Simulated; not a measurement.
**Single-point calculation of C2H10AlAs**

System: C2H10AlAs.
Method: RKS PBE0-D4/def2-TZVPP.

The geometry is the reactant side of a reaction. The reaction was set up to form Al1–As7 and C2–H6 and to break Al1–C2 and H6–As7 (atoms counted from 1 in the order of the input); sticks are drawn by distance alone. The geometry comes from this level: PBE0-D4/def2-TZVP.

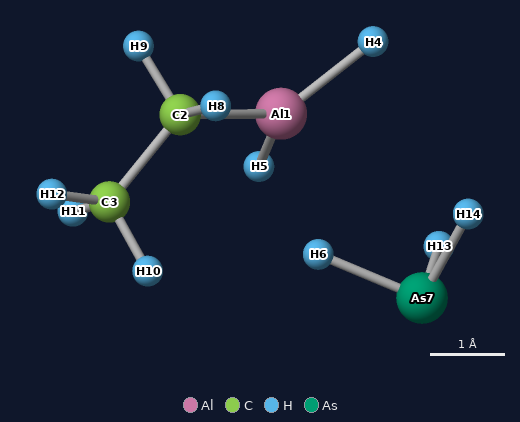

**Figure 1.** The structure (ball-and-stick view, seen at a tilt; atoms are numbered from 1 in the order of the input). Sticks mark near contacts. Bond lengths as drawn: Al–C 1.97 Å, Al–H 1.59 to 1.60 Å, As–H 1.52 to 1.54 Å, C–C 1.53 Å and C–H 1.09 to 1.10 Å.

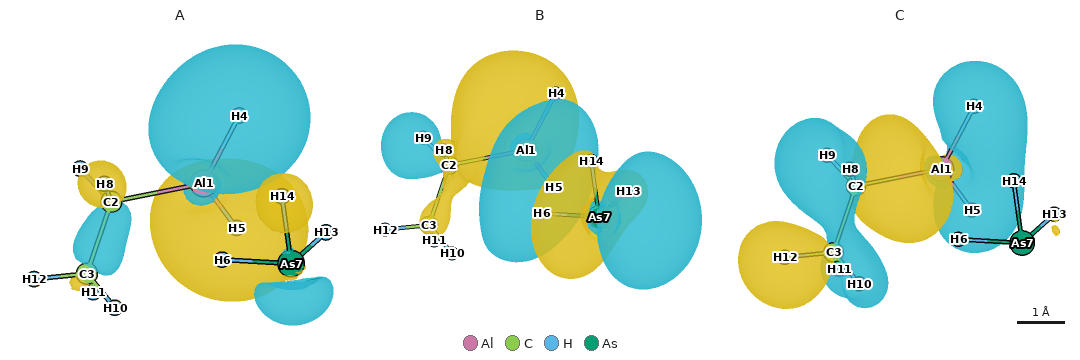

**Figure 2.** Three frontier orbitals at ±0.06 Å⁻³ᐟ² (yellow and cyan are the two phases). A is the HOMO−1 (−7.96 eV). By Hirshfeld shares it lies mainly on Al1 (35 %), H4 (30 %) and H5 (30 %). C is the HOMO (−7.29 eV). It lies mainly on C2 (40 %), Al1 (20 %) and C3 (10 %). B is the LUMO (−0.83 eV). Its weight (Hirshfeld) is mainly on Al1 (40 %), As7 (35 %) and H6 (10 %). The HOMO–LUMO gap is 6.46 eV between the orbital energies.

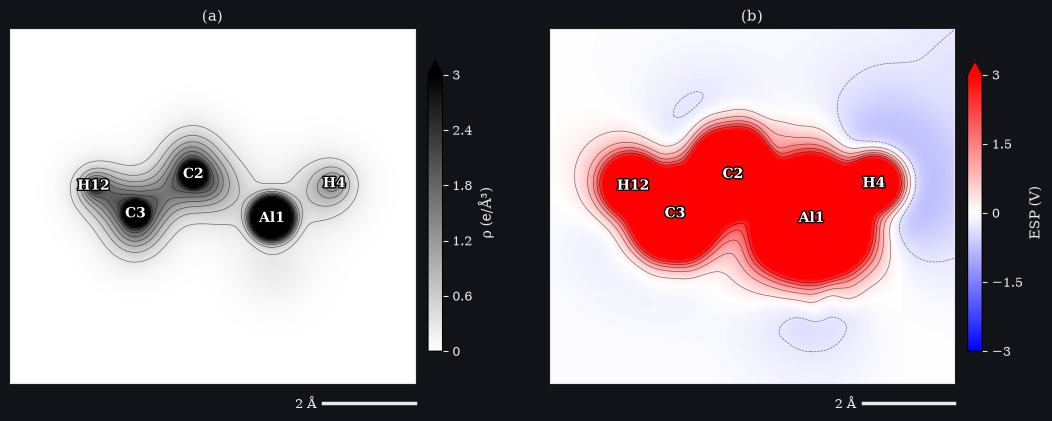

**Figure 3.** (a) electron density; (b) molecular electrostatic potential on the plane of atoms C2, C3 and H12. The section cuts through Al, C and H sites. C–Al (1.97 Å): ρ at the midpoint is about 0.71 e/Å³. C–H (1.09 Å): ρ at the midpoint is about 2 e/Å³.

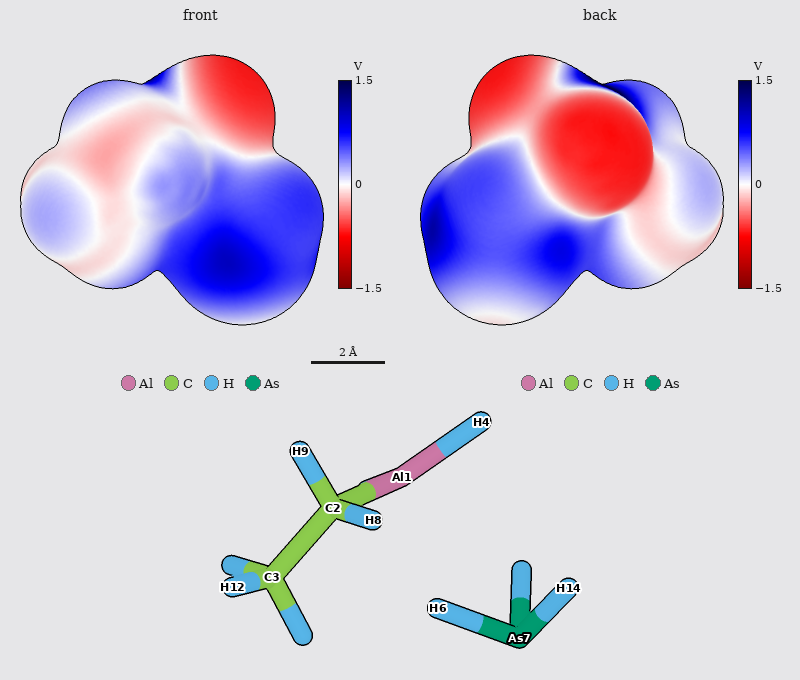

**Figure 4.** The electrostatic potential painted on the density surface at 0.001 e/bohr³, seen at a tilt and from behind; red is negative and blue positive. The bare structure is drawn below in the same view.

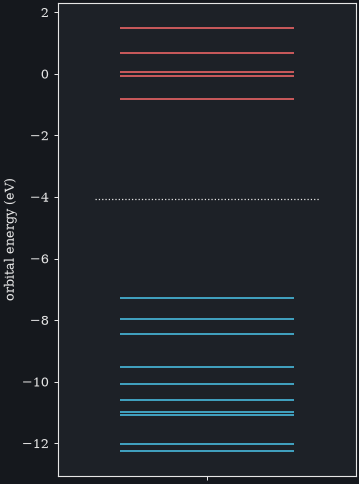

**Figure 5.** Orbital energies near the frontier; the dotted line parts filled from empty levels, and levels within 0.02 eV of each other stand side by side. Highest filled −7.29 eV, lowest empty −0.83 eV, 6.46 eV apart.

The input and output of the run follow.

## The input
```yaml
crystal:
  periodic: [false, false, false]
  atoms:
    - {symbol: Al, position_ang: [-0.893426, 0.973651, 0.088433]}
    - {symbol: C, position_ang: [0.774685, 0.473331, 1.007756]}
    - {symbol: C, position_ang: [0.885335, -0.970197, 1.492057]}
    - {symbol: H, position_ang: [-0.960914, 2.321487, -0.757530]}
    - {symbol: H, position_ang: [-2.248261, 0.215142, 0.453861]}
    - {symbol: H, position_ang: [-0.173359, -0.663028, -1.246980]}
    - {symbol: As, position_ang: [-0.681875, -0.734884, -2.695935]}
    - {symbol: H, position_ang: [1.631480, 0.737840, 0.376852]}
    - {symbol: H, position_ang: [0.842406, 1.157194, 1.867509]}
    - {symbol: H, position_ang: [0.891203, -1.678373, 0.657278]}
    - {symbol: H, position_ang: [0.041889, -1.246508, 2.130755]}
    - {symbol: H, position_ang: [1.800279, -1.149063, 2.065549]}
    - {symbol: H, position_ang: [-1.959208, 0.021360, -2.363275]}
    - {symbol: H, position_ang: [0.049665, 0.542047, -3.076331]}
basis:
  gaussian: {orbitals: def2-TZVPP}
hamiltonian: {xc: pbe0, dispersion: d4}
output: {orbitals: {seedname: orbitals}}
```

Command:
```bash
dft run in.yaml --threads 8 --pin off --events-out ev --progress --plain --max-ram 19148MiB
```

## The program's output
```
Functional definition: PBE0
  name "PBE0"
  cite "Adamo & Barone, J. Chem. Phys. 110, 6158 (1999) doi:10.1063/1.478522"
  cite "Perdew, Burke & Ernzerhof, Phys. Rev. Lett. 77, 3865 (1996) doi:10.1103/PhysRevLett.77.3865"
  parent pbe
  parameter a = 0.25
  parameter kappa = 0.804
  parameter beta = 0.06672455060314922
  exchange = (1 - a)*pbe_x(kappa = kappa, mu = beta*pi^2/3) + a*exact_x
  correlation = pbe_c(beta = beta)
1673 factors; their error is unknown
mean field evaluation 1: about -69653.4678 eV, gradient 6.0e1 eV
mean field evaluation 2: about -69645.4697 eV, gradient 7.8e1 eV
mean field evaluation 4: about -69661.9564 eV, gradient 3.0e0 eV
mean field evaluation 8: about -69661.9773 eV, gradient 3.6e-2 eV
mean field evaluation 16: about -69662.2241 eV, gradient 6.9e-5 eV
mean field -69662.22407276 eV, -2560.0395159226 hartree, gradient 6.9e-5 eV, S^2 0.000000; 0 other end points of the search recorded, 0 dependent functions left out
reference -69662.22411262 eV, -2560.0395173872 hartree; 34, 34 occupied and 258, 258 virtual orbitals, 1673 factors
Total energy: -69662.46609028 eV, -2560.0484099024 hartree
```

## Key numbers

- outcome: converged
- total energy: −69662.4661 eV
- mean-field energy: −69662.2241 eV
- dispersion energy: −0.2420 eV
- SCF solution under orbital rotations: stable
- HOMO: −7.29 eV
- LUMO: −0.83 eV
- hardware: 8 threads of Arm Neoverse V1, 23 GiB of memory available, shared host
- wall time: 2.5 s (CPU time 18 s)
- peak memory: 0.92 GiB
